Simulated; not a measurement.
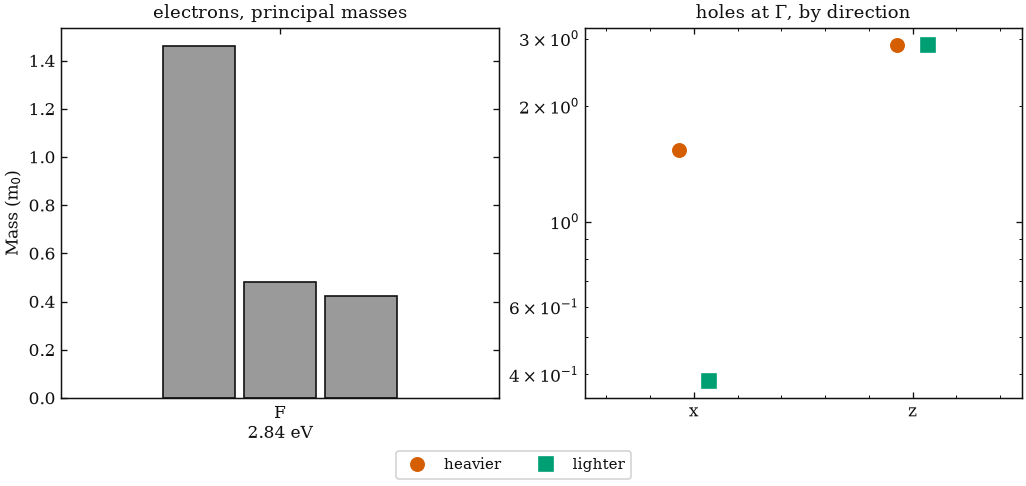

Effective masses at the band extrema of CsLaS2, space group R-3m (No. 166), 4 atoms in the primitive cell, in a cell relaxed beforehand (a = 4.337 Å, c = 24.240 Å (hexagonal axes)), in units of the free-electron mass, from finite differences of the levels. Left, the three principal masses of each conduction valley, with its energy above the valence top; right, the masses of the bands that meet at the valence top.

Method: r2SCAN, built-in PAW set, no spin polarisation, no spin-orbit coupling, 6×6×6 k mesh, 500 eV cutoff, fixed occupations.

> What are the masses of the lowest valley?

It lies at F, 2.84 eV above the valence top, with principal masses 1.46, 0.483 and 0.423. Its 3 equivalent valleys give a density-of-states mass N^(2/3) (m1 m2 m3)^(1/3) = 1.39.

> How do the hole masses depend on direction?

Along x (in the plane) 1.54 and 0.384; along z (along c) 2.89 and 2.89.

The PAW data sets were made with another functional. Semilocal functionals put the empty 4f levels of La too low. LDA, GGA and most meta-GGA functionals understate gaps. The cell comes from a database of computed structures, and whether it is the stable form of this composition wasn't checked. Without spin-orbit coupling the bands that meet at the top aren't the heavy and light holes of experiment. An understated gap makes light masses too light.

Timing: the run behind this (4 atoms in its input) took 19 s on one thread of Intel Xeon Platinum 8488C (Sapphire Rapids), with a peak memory of 0.68 GiB. Command: `dft run input.yaml --threads 1 --pin off --max-ram 3072MiB --backend cpu --events-out ev --progress --plain --runs-dir out`. The host was shared with other jobs. The program was a development build.
